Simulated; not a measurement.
# How the atoms sit in SnP

SnP, cubic, space group Fm3̄m (No. 225), a = 5.513 Å. This is the relaxed structure, by PBEsol.

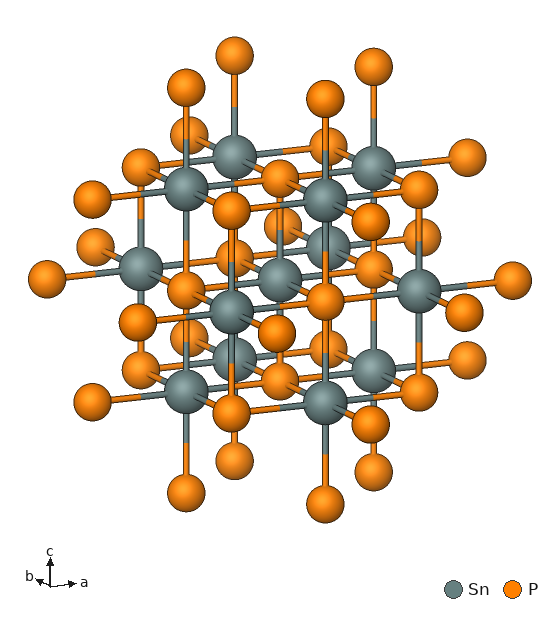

Atoms beyond the cell are drawn where they complete the neighbours of those inside.

Around each Sn lie six P, at the corners of a regular octahedron, 2.76 Å away. The SnP₆ octahedra share edges and corners with one another. Each P is bound to six Sn. The bonds link all atoms into one three-dimensional net.

The conventional cell holds 4 formula units in 167.6 Å³, which makes a density of 5.93 g/cm³. Whether SnP takes this structure at room conditions isn't tested here.

The run (cell relaxation, PBEsol, SnP, 2 atoms, k-mesh 14×14×14, cutoff 420 eV) took 6 s on 4 threads of Arm Neoverse V1, shared host.
